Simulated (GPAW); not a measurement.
# Momentum dependence of losses in BeS

BeS, cubic, space group F4̄3m (No. 216), a = 4.850 Å. GPAW computed the loss function with PBE in the random-phase approximation, with local fields, on 12 × 12 × 12 k-points and with Lorentzian lines of 0.30 eV full width. Each curve belongs to one momentum that the fast electron hands over, and is widened by a Gaussian of 0.8 eV, much as a spectrometer would do.

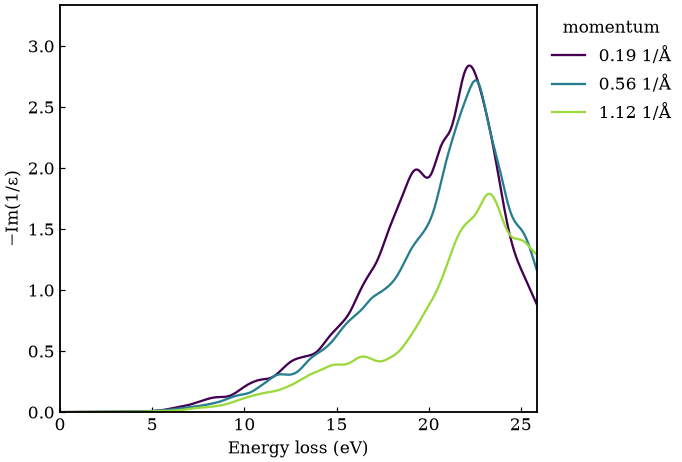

| momentum (1/Å) | highest point (eV) | its height |
| --- | --- | --- |
| 0.19 | 22.2 | 2.84 |
| 0.56 | 22.6 | 2.72 |
| 1.12 | 23.3 | 1.79 |

The highest point moves up with momentum, from 22.2 to 23.3 eV. Its height falls with each step. The momentum points along a body diagonal of the cube.

Small ripples in the curves can come from the mesh. PBE's too small a gap and the missing excitons shift and reshape the losses near the onset.

Measured cost of this study's runs, whether or not they are used above (GPAW, PBE, BeS, 2 atoms, cutoff 500 eV), all on 1 thread of Arm Neoverse V2, shared host:

| run | k-mesh | local-field cutoff | wall time |
| --- | --- | --- | --- |
| SCF | 8×8×8 | – | 3.6 s |
| states at fixed density | 12×12×12 | – | 19 s |
| loss spectrum | 12×12×12 | 60 eV | 11 s |

Each time is that of one step. Some steps read the files of earlier runs, which need not all be listed here.
